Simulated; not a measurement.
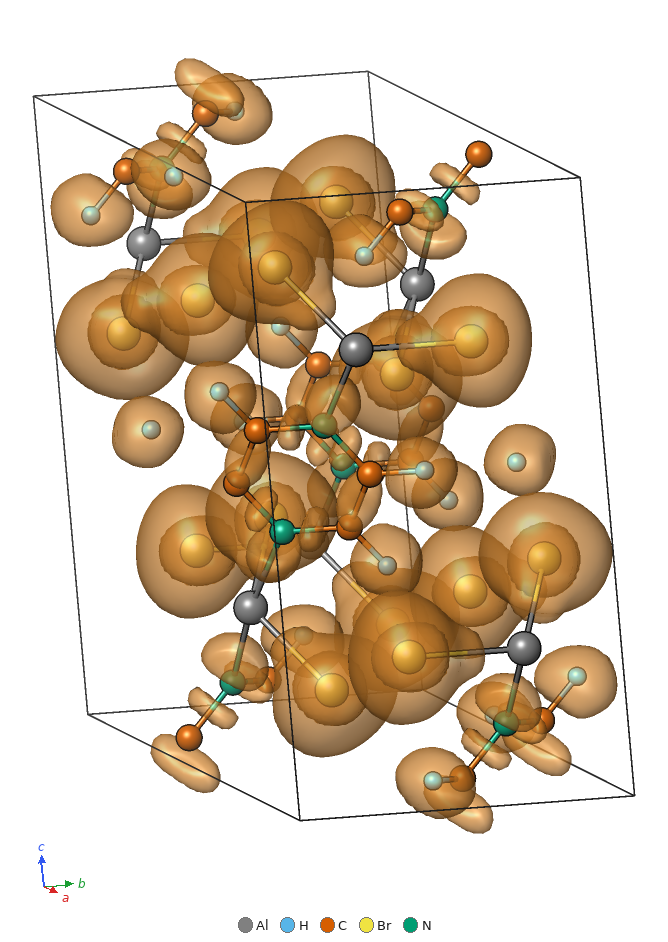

AlH₄C₄Br₃N₂. Isosurface of the electron localisation function at 0.8 (orange), seen slightly off an axis. Only the valence region is drawn (cores and ρ < 0.01 e/Å³ removed). Sticks mark near contacts.

Space group C2/c.

These are results of DFT PBE+D3(BJ), scalar-relativistic, plane waves, PAW, not measurements.

> Describe the localisation domains.

The surface consists of eight regions between bonded C–C atoms (shared pairs), 16 regions between bonded C–N atoms (shared pairs), 16 regions around hydrogen nuclei, eight lobes of the valence shell of N pointing towards Al and twelve regions on Br in which the atom's valence shell and bonds are merged, counted in one cell of 56 atoms. Regions shared between cells count once.

Values along some short contacts:
C–H (1.09 Å): the ELF is about 0.95 at the midpoint: an ordinary covalent bond to hydrogen. C–N (1.34 Å): the ELF peaks at about 0.90 between the atoms: a covalent bond.

Cost: the PBE+D3(BJ) cell relaxation behind this (28 atoms in its input) took 3.2 min of wall time on 8 threads of Intel Xeon at 2.5 GHz (Skylake/Cascade Lake), with a peak memory of 2.6 GiB. The host was shared, so the time is rough. The program was a development build.
